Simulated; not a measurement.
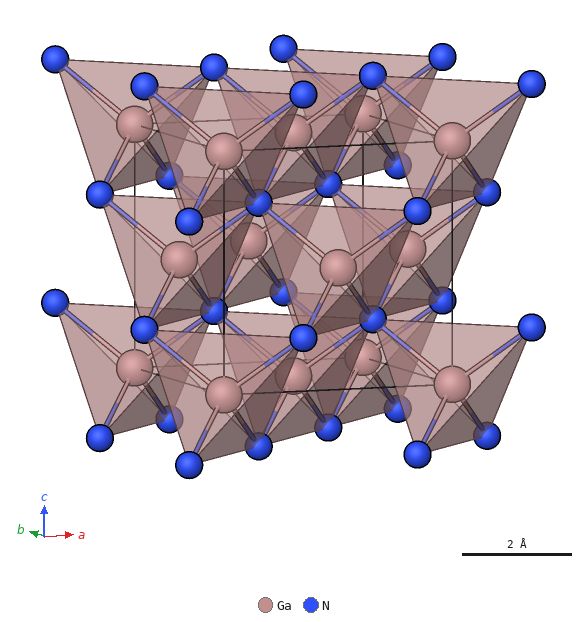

Fig. 1: The structure as given in the input (polyhedral view of the cell 4 times as large as that of the calculation, set on its symmetry axes, seen slightly off an axis; polyhedra are completed across the faces of the cell).

# GaN: phonon calculation (part 1 of 2)

The run: phonon calculation of GaN (F-43m, 2 atoms in the cell). Method and program: DFT, r2SCAN, PAW with the program's default frozen-core files, scalar-relativistic; harmonic phonons by finite displacements, no spin polarisation.

The structure derives from a Materials Project entry. It belongs to a series of runs on one base structure; here: volume scaled by 1.015, PAW files.

**Input**
```yaml
crystal:
  lattice:
    - [0.0, 2.26013481319, 2.26013481319]
    - [2.26013481319, 0.0, 2.26013481319]
    - [2.26013481319, 2.26013481319, 0.0]
  atoms:
    - { symbol: Ga, position: [0.0, 0.0, 0.0] }
    - { symbol: "N", position: [0.25, 0.25, 0.25] }
kpoints:
  mp_grid: { grid: [8, 8, 8] }
scf:
  occupations: { method: fixed }
hamiltonian:
  xc: r2scan
  pseudopotentials: { kind: paw }
phonons:
  qmesh: [2, 2, 2]
  qpath:
    path:
      - [0.0, 0.0, 0.0]
      - [-0.5, -0.5, 0.0]
      - [-0.375, -0.375, 0.25]
      - [-0.375, 0.0, 0.375]
      - [0.0, 0.0, 0.0]
      - [0.0, 0.0, 0.5]
      - [-0.5, -0.25, 0.25]
      - [-0.5, -0.5, 0.0]
    npoints: 6
  temperatures: { t_min: 0, t_max: 1000, t_step: 100 }
```

Command:
```bash
dft run input.yaml --threads 1 --pin off --max-ram 3072MiB --backend cpu --events-out ev --progress --plain --runs-dir out
```

**Output**
```
Warning: phonons: the dynamical matrix that this run interpolates holds no multipole term above the dipole-dipole one, and a site of this crystal is no centre of inversion, so its interpolated transverse optical and acoustic branches and sound speeds can stay off near Gamma, and the density of states and the thermodynamics with them. What a run solves at a wave vector of phonons.qpoints, Gamma apart, where the deck admits one, is free of this, and under fd what a larger phonons.supercell samples
Engine: dft, x86_64-unknown-linux-gnu
Pseudopotentials: kind: paw
Pseudopotential: Ga, paw, valence charge 13, recommended cutoff 500 eV (meta_gga), Ga.paw
Pseudopotential: N, paw, valence charge 5, recommended cutoff 500 eV (meta_gga), N.paw
Functional definition: r2SCAN
  parameter k0 = 0.174
  parameter k1 = 0.065
  parameter a1 = 4.9479
  exchange = r2scan_x(k0 = k0, k1 = k1, a1 = a1)
  correlation = r2scan_c
Crystal: 4 atoms, lattice volume = 46.181 Å³
Basis set: ecut = 500 eV, 1149 PW (Γ), FFT grids on a1, a2, −a1+a2+a3, exchange–correlation on 120×120×180 points (125 copies of the dense FFT grid, shifted against one another)
Bands: 22, of which v1, the nominal top of the filled ones, is band 18 counted from 1 (17 counted from 0)
Symmetry: 16 space group operations
k-points: 39 of 256 (time reversal used)
Non-local potential: Ga, projectors of the file, l = 0: 2, l = 1: 2, l = 2: 3, l = 3: 1
Non-local potential: N, projectors of the file, l = 0: 2, l = 1: 2, l = 2: 1
PAW form: soft (Blöchl's): semilocal exchange-correlation on the pseudo side does not see the compensation charge
PAW frozen core: Ga, regenerated for the run's functional (the file was generated under x = pbe(κ = 0.804, μ = 0.2195149727645171), c = pbe(β = 0.06672455060314922))
PAW frozen core: N, regenerated for the run's functional (the file was generated under x = pbe(κ = 0.804, μ = 0.2195149727645171), c = pbe(β = 0.06672455060314922))
PAW one-centre angular grid: Ga, 590 points (default); XC on 160 Gauss nodes
PAW one-centre angular grid: N, 302 points (default); XC on 160 Gauss nodes
Initial density: handed on by an earlier stage of this run
Initial wavefunctions: those handed on with the density
Functional: x = r2scan, c = r2scan; τ floored in thin density (d = 2e-4 eV/Å³)
SCF iter   1: F=—  HF=-8352.739415 eV  |F-HF|=—  |Δ(HF+E_count)|=         —  Δρ=6.99e-8  dr2=2.33e-12  dr2_τ=4.12e-14  ethr=1.74e-12  ⟨swp⟩=3.0  Hψ=2960  notcnv=0
preconditioner: auto → none  [insulator: Δε(μ)=2.068 eV  Ē_g=17.367 eV  n_scr=14 (ndim 8)  ℏωp=32.8 eV  f_vac=0.002  ε∞_Penn≈4.6]
SCF iter   2: F=-8352.739415 eV  HF=-8352.739415 eV  |F-HF|=5.46e-12  |Δ(HF+E_count)|=  7.28e-12  Δρ=3.38e-8  dr2=3.43e-13  dr2_τ=1.33e-13  ethr=1.00e-12  ⟨swp⟩=3.4  Hψ=2431  notcnv=0
SCF 1 converged in 2 iterations: F = -8352.739415 eV  dr2 = 3.43e-13
  greatest PAW one-centre occupation: 0.995 electrons in one spin orbital (limit 2), on the Ga atom at site 2 (counted from 0), in its partial waves of l = 2
iter 1 solved again at ethr=1.00e-12 eV; its pass at ethr=3.10e-3 eV (dr2=3.72e-13 eV) is discarded
SCF iter   1: F=—  HF=-8352.739415 eV  |F-HF|=—  |Δ(HF+E_count)|=         —  Δρ=3.38e-8  dr2=3.43e-13  dr2_τ=1.32e-13  ethr=1.00e-12  ⟨swp⟩=2.2  Hψ=3867  notcnv=0
SCF iter   2: F=-8352.739415 eV  HF=-8352.739415 eV  |F-HF|=7.28e-12  |Δ(HF+E_count)|=  7.28e-12  Δρ=1.32e-8  dr2=7.48e-14  dr2_τ=1.95e-14  ethr=1.00e-12  ⟨swp⟩=3.0  Hψ=2365  notcnv=0
SCF 2 converged in 2 iterations: F = -8352.739415 eV  dr2 = 7.48e-14
Crystal: 2 atoms, lattice volume = 23.090 Å³
Basis set: ecut = 500 eV, 561 PW (Γ), exchange–correlation on 96×96×96 points (64 copies of the dense FFT grid, shifted against one another)
Bands: 13, of which v1, the nominal top of the filled ones, is band 9 counted from 1 (8 counted from 0)
Symmetry: 24 space group operations
k-points: 95 of 512 (irreducible under 4 space group operations, time reversal used)
Initial density: read from a saved state, or passed on in memory by an earlier SCF of this step, an earlier step, the calling program or the single point that the run made first
Initial wavefunctions: pseudopotential atomic-orbital guess
iter 1 solved again at ethr=1.64e-8 eV; its pass at ethr=3.10e-3 eV (dr2=2.95e-6 eV) is discarded
SCF iter   1: F=—  HF=-4176.369716 eV  |F-HF|=—  |Δ(HF+E_count)|=         —  Δρ=5.95e-7  dr2=3.92e-11  dr2_τ=4.10e-12  ethr=1.64e-8  ⟨swp⟩=3.0  Hψ=9344  notcnv=0  defer=88
eigensolver tolerance schedule: the retry pair's looser diagonalisation over-reported the residual by 75278.69 of it (diagonalisation noise at 0.66 of the residual, at the tolerance the schedule requests for it); recorded, not acted on — ethr = c·dr2/N_el stays at c = 1.0e-1
preconditioner: auto → none  [insulator: Δε(μ)=2.068 eV  Ē_g=19.685 eV  n_scr=8 (ndim 8)  ℏωp=32.8 eV  f_vac=0.001  ε∞_Penn≈3.8]
SCF iter   2: F=—  HF=-4176.369715 eV  |F-HF|=—  |Δ(HF+E_count)|=   5.52e-7  Δρ=1.86e-7  dr2=3.97e-12  dr2_τ=2.10e-12  ethr=1.00e-12  ⟨swp⟩=4.6  Hψ=4797  notcnv=0
SCF iter   3: F=-4176.369715 eV  HF=-4176.369715 eV  |F-HF|=9.09e-13  |Δ(HF+E_count)|=  9.09e-13  Δρ=1.17e-7  dr2=8.83e-13  dr2_τ=5.79e-14  ethr=1.00e-12  ⟨swp⟩=1.0  Hψ=2850  notcnv=0
SCF 3 converged in 3 iterations: F = -4176.369715 eV  dr2 = 8.83e-13
  greatest PAW one-centre occupation: 0.995 electrons in one spin orbital (limit 2), on the Ga atom at site 0 (counted from 0), in its partial waves of l = 2
DFPT response loops at Γ: preconditioner auto → none (the input reference at scf.mixing.eps_inf says where Resta's filter doesn't serve); β = 0.50; Broyden in place of MSR1
── the response to a field inside a basis, on 8×8×8 k-points: an SCF that follows is theirs, and a resumed run solves both again ──
Bands: 10, of which v1, the nominal top of the filled ones, is band 9 counted from 1 (8 counted from 0)
k-points: 60 of 512 (irreducible under 6 space group operations, time reversal used)
Initial wavefunctions: pseudopotential atomic-orbital guess (no wavefunctions were taken with the density)
Eigensolver: Dense (60 Hₖ)
SCF iter   1: F=—  HF=-4176.369051 eV  |F-HF|=—  |Δ(HF+E_count)|=         —  Δρ=1.02e-4  dr2=7.69e-7  dr2_τ=5.54e-7  ethr=1.00e-1
preconditioner: auto → none  [insulator: Δε(μ)=2.529 eV  Ē_g=16.031 eV  n_scr=8 (ndim 8)  ℏωp=32.8 eV  f_vac=0.001  ε∞_Penn≈5.2]
SCF iter   2: F=—  HF=-4176.369052 eV  |F-HF|=—  |Δ(HF+E_count)|=   5.39e-7  Δρ=5.89e-5  dr2=2.37e-7  dr2_τ=1.14e-7  ethr=4.27e-9
SCF iter   3: F=-4176.369052 eV  HF=-4176.369052 eV  |F-HF|=9.10e-8  |Δ(HF+E_count)|=   1.33e-7  Δρ=2.99e-5  dr2=3.37e-8  dr2_τ=1.22e-8  ethr=1.31e-9
SCF 1 converged in 3 iterations: F = -4176.369052 eV  dr2 = 3.37e-8
DFPT response loops at Γ: mixed as the last ones told, above
Symmetry: 1 space group operations
k-points: 132 of 256 (time reversal used)
iter 1 solved again at ethr=1.29e-8 eV; its pass at ethr=3.10e-3 eV (dr2=4.65e-6 eV) is discarded
SCF iter   1: F=—  HF=-8352.739365 eV  |F-HF|=—  |Δ(HF+E_count)|=         —  Δρ=1.17e-4  dr2=4.75e-6  dr2_τ=7.43e-7  ethr=1.29e-8  ⟨swp⟩=3.1  Hψ=14697  notcnv=0  defer=177
preconditioner: auto → none  [insulator: Δε(μ)=2.065 eV  Ē_g=17.367 eV  n_scr=14 (ndim 8)  ℏωp=32.8 eV  f_vac=0.002  ε∞_Penn≈4.6]
SCF iter   2: F=—  HF=-8352.739368 eV  |F-HF|=—  |Δ(HF+E_count)|=   2.95e-6  Δρ=5.51e-5  dr2=1.26e-6  dr2_τ=1.89e-7  ethr=1.29e-8  ⟨swp⟩=2.0  Hψ=3840  notcnv=0  defer=71
SCF iter   3: F=—  HF=-8352.739366 eV  |F-HF|=—  |Δ(HF+E_count)|=   1.87e-6  Δρ=3.86e-5  dr2=5.34e-7  dr2_τ=7.81e-8  ethr=3.51e-9  ⟨swp⟩=2.1  Hψ=4596  notcnv=0
SCF iter   4: F=—  HF=-8352.739366 eV  |F-HF|=—  |Δ(HF+E_count)|=   3.83e-8  Δρ=9.79e-6  dr2=1.73e-8  dr2_τ=1.15e-9  ethr=1.48e-9  ⟨swp⟩=2.0  Hψ=3646  notcnv=0
SCF iter   5: F=—  HF=-8352.739366 eV  |F-HF|=—  |Δ(HF+E_count)|=   2.19e-8  Δρ=9.11e-7  dr2=1.78e-10  dr2_τ=1.90e-11  ethr=4.81e-11  ⟨swp⟩=2.0  Hψ=5280  notcnv=0
SCF iter   6: F=—  HF=-8352.739366 eV  |F-HF|=—  |Δ(HF+E_count)|=  1.84e-10  Δρ=2.83e-7  dr2=1.38e-11  dr2_τ=1.20e-12  ethr=1.00e-12  ⟨swp⟩=2.5  Hψ=4658  notcnv=0
SCF iter   7: F=-8352.739366 eV  HF=-8352.739366 eV  |F-HF|=7.28e-12  |Δ(HF+E_count)|=  2.00e-11  Δρ=1.19e-7  dr2=6.19e-12  dr2_τ=7.78e-13  ethr=1.00e-12  ⟨swp⟩=5.0  Hψ=12731  notcnv=0
SCF 2 converged in 7 iterations: F = -8352.739366 eV  dr2 = 6.19e-12
iter 1 solved again at ethr=1.67e-8 eV; its pass at ethr=3.10e-3 eV (dr2=6.03e-6 eV) is discarded
SCF iter   1: F=—  HF=-8352.739366 eV  |F-HF|=—  |Δ(HF+E_count)|=         —  Δρ=1.10e-4  dr2=3.10e-6  dr2_τ=4.19e-7  ethr=1.67e-8  ⟨swp⟩=3.0  Hψ=14270  notcnv=0  defer=262
SCF iter   2: F=—  HF=-8352.739366 eV  |F-HF|=—  |Δ(HF+E_count)|=   5.21e-8  Δρ=5.03e-5  dr2=4.45e-7  dr2_τ=2.45e-8  ethr=8.61e-9  ⟨swp⟩=2.0  Hψ=3690  notcnv=0  defer=61
SCF iter   3: F=—  HF=-8352.739366 eV  |F-HF|=—  |Δ(HF+E_count)|=   3.52e-7  Δρ=1.11e-5  dr2=3.93e-8  dr2_τ=2.40e-9  ethr=1.24e-9  ⟨swp⟩=2.0  Hψ=5266  notcnv=0  defer=61
SCF iter   4: F=—  HF=-8352.739366 eV  |F-HF|=—  |Δ(HF+E_count)|=   2.04e-8  Δρ=4.22e-6  dr2=5.92e-9  dr2_τ=2.66e-10  ethr=1.09e-10  ⟨swp⟩=2.0  Hψ=5207  notcnv=0  defer=61
SCF iter   5: F=—  HF=-8352.739366 eV  |F-HF|=—  |Δ(HF+E_count)|=   1.65e-9  Δρ=1.35e-6  dr2=5.97e-10  dr2_τ=5.58e-11  ethr=1.64e-11  ⟨swp⟩=2.0  Hψ=5279  notcnv=0  defer=61
SCF iter   6: F=—  HF=-8352.739366 eV  |F-HF|=—  |Δ(HF+E_count)|=  3.17e-10  Δρ=7.96e-7  dr2=3.58e-10  dr2_τ=4.26e-11  ethr=1.66e-12  ⟨swp⟩=2.0  Hψ=5279  notcnv=0  defer=61
SCF iter   7: F=-8352.739366 eV  HF=-8352.739366 eV  |F-HF|=1.82e-12  |Δ(HF+E_count)|=  6.37e-11  Δρ=1.24e-7  dr2=3.95e-12  dr2_τ=1.01e-12  ethr=1.00e-12  ⟨swp⟩=4.1  Hψ=14147  notcnv=0
SCF 3 converged in 7 iterations: F = -8352.739366 eV  dr2 = 3.95e-12
Basis set: ecut = 500 eV, 1141 PW (Γ), FFT grids on a1, a2, −a2+a3, exchange–correlation on 120×120×225 points (125 copies of the dense FFT grid, shifted against one another)
Symmetry: 12 space group operations
k-points: 35 of 256 (time reversal used)
SCF iter   1: F=—  HF=-8352.739416 eV  |F-HF|=—  |Δ(HF+E_count)|=         —  Δρ=6.60e-8  dr2=2.12e-12  dr2_τ=3.36e-14  ethr=1.74e-12  ⟨swp⟩=3.0  Hψ=2657  notcnv=0
preconditioner: auto → none  [insulator: Δε(μ)=2.068 eV  Ē_g=17.367 eV  n_scr=16 (ndim 8)  ℏωp=32.8 eV  f_vac=0.002  ε∞_Penn≈4.6]
SCF iter   2: F=-8352.739416 eV  HF=-8352.739416 eV  |F-HF|=5.46e-12  |Δ(HF+E_count)|=  5.46e-12  Δρ=3.33e-8  dr2=3.20e-13  dr2_τ=1.20e-13  ethr=1.00e-12  ⟨swp⟩=3.5  Hψ=2180  notcnv=0
SCF 4 converged in 2 iterations: F = -8352.739416 eV  dr2 = 3.20e-13
Symmetry: 2 space group operations
k-points: 78 of 256 (time reversal used)
iter 1 solved again at ethr=1.52e-8 eV; its pass at ethr=3.10e-3 eV (dr2=5.48e-6 eV) is discarded
SCF iter   1: F=—  HF=-8352.739370 eV  |F-HF|=—  |Δ(HF+E_count)|=         —  Δρ=1.10e-4  dr2=5.94e-6  dr2_τ=6.30e-7  ethr=1.52e-8  ⟨swp⟩=2.5  Hψ=8306  notcnv=0  defer=85
preconditioner: auto → none  [insulator: Δε(μ)=2.065 eV  Ē_g=17.367 eV  n_scr=16 (ndim 8)  ℏωp=32.8 eV  f_vac=0.002  ε∞_Penn≈4.6]
SCF iter   2: F=—  HF=-8352.739366 eV  |F-HF|=—  |Δ(HF+E_count)|=   3.54e-6  Δρ=4.86e-5  dr2=1.07e-6  dr2_τ=9.64e-8  ethr=1.52e-8  ⟨swp⟩=2.5  Hψ=2664  notcnv=0  defer=52
SCF iter   3: F=—  HF=-8352.739367 eV  |F-HF|=—  |Δ(HF+E_count)|=   1.26e-6  Δρ=3.11e-5  dr2=3.25e-7  dr2_τ=3.58e-8  ethr=2.97e-9  ⟨swp⟩=2.8  Hψ=3039  notcnv=0  defer=1
SCF iter   4: F=—  HF=-8352.739367 eV  |F-HF|=—  |Δ(HF+E_count)|=   8.14e-8  Δρ=1.09e-5  dr2=3.53e-8  dr2_τ=4.56e-9  ethr=9.04e-10  ⟨swp⟩=2.1  Hψ=2795  notcnv=0  defer=1
SCF iter   5: F=—  HF=-8352.739367 eV  |F-HF|=—  |Δ(HF+E_count)|=   1.16e-8  Δρ=4.10e-6  dr2=4.29e-9  dr2_τ=4.85e-10  ethr=9.81e-11  ⟨swp⟩=2.0  Hψ=2244  notcnv=0  defer=1
SCF iter   6: F=—  HF=-8352.739367 eV  |F-HF|=—  |Δ(HF+E_count)|=   3.39e-9  Δρ=6.99e-7  dr2=9.83e-11  dr2_τ=5.32e-12  ethr=1.19e-11  ⟨swp⟩=2.0  Hψ=3120  notcnv=0  defer=1
SCF iter   7: F=—  HF=-8352.739367 eV  |F-HF|=—  |Δ(HF+E_count)|=  1.06e-10  Δρ=1.87e-7  dr2=7.15e-12  dr2_τ=4.55e-13  ethr=1.00e-12  ⟨swp⟩=2.0  Hψ=3122  notcnv=0  defer=1
SCF iter   8: F=-8352.739367 eV  HF=-8352.739367 eV  |F-HF|=1.82e-12  |Δ(HF+E_count)|=  3.64e-12  Δρ=3.94e-8  dr2=3.16e-13  dr2_τ=3.05e-14  ethr=1.00e-12  ⟨swp⟩=5.0  Hψ=7511  notcnv=0
SCF 5 converged in 8 iterations: F = -8352.739367 eV  dr2 = 3.16e-13
iter 1 solved again at ethr=1.08e-11 eV; its pass at ethr=3.10e-3 eV (dr2=3.88e-9 eV) is discarded
```

Run time: the r2SCAN phonon run behind this took 3.3 min on one thread of Intel Xeon Platinum 8259CL (Skylake/Cascade Lake), with a peak memory of 0.76 GiB. The host was shared, and the program was a development build.
